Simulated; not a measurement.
# Monolayer Y₂CI₂: bands and energy distribution curves

A single sheet of Y₂CI₂, cut from the crystal (space group P3̄m1), with relaxed atoms (a = 3.749 Å in the plane). On the left, the states along lines of the zone; on the right, cuts at fixed wave vector, each scaled to its own maximum. Taken from an LDA calculation by the program (a plane-wave cutoff of 420 eV and 12 × 12 × 1 k-points). Zero is the highest filled state on the path.

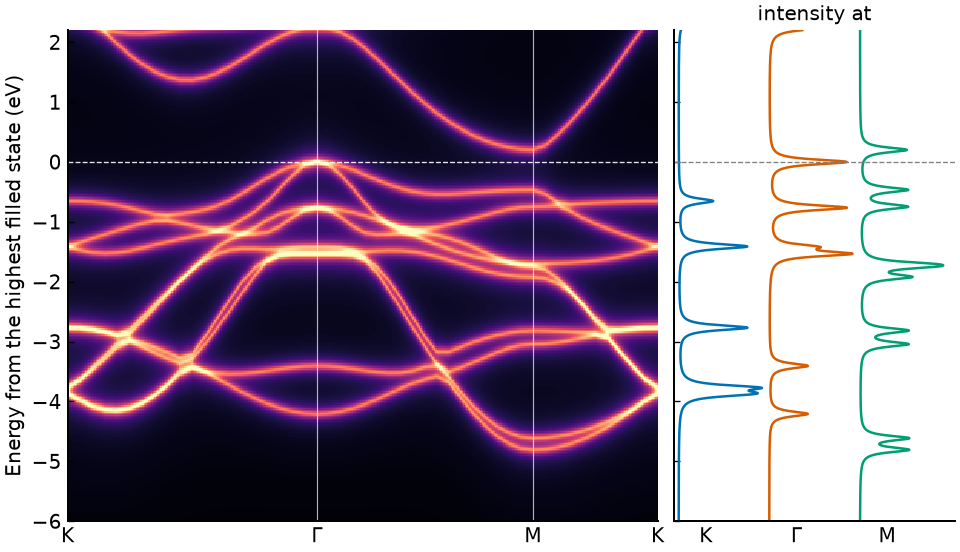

The highest filled state on the path lies at Γ, the lowest empty one at M: an indirect gap of 0.20 eV, with 0.67 eV for the smallest vertical step, at M. Read downwards, the filled peaks at M begin at −0.47, −0.75 and −1.73 eV.

For this picture levels are drawn 100 meV wide (full width at half height), and joined by number between the computed points, so a crossing can look like a narrow gap; bright means much weight. Intensities here are pure spectral weight; light polarisation and matrix elements would change them. Photoemission itself sees only the part below zero. Whether Y₂CI₂ takes this crystal structure at room conditions isn't tested here. Gaps from this functional are too small as a rule. The run has no spin–orbit coupling, which matters for I.

The run (SCF, states at listed k-points, fields at the nuclei and DOS, LDA, Y2CI2, 5 atoms, k-mesh 12×12×1, cutoff 420 eV) took 9 s on 8 threads of Arm Neoverse N1, shared host.
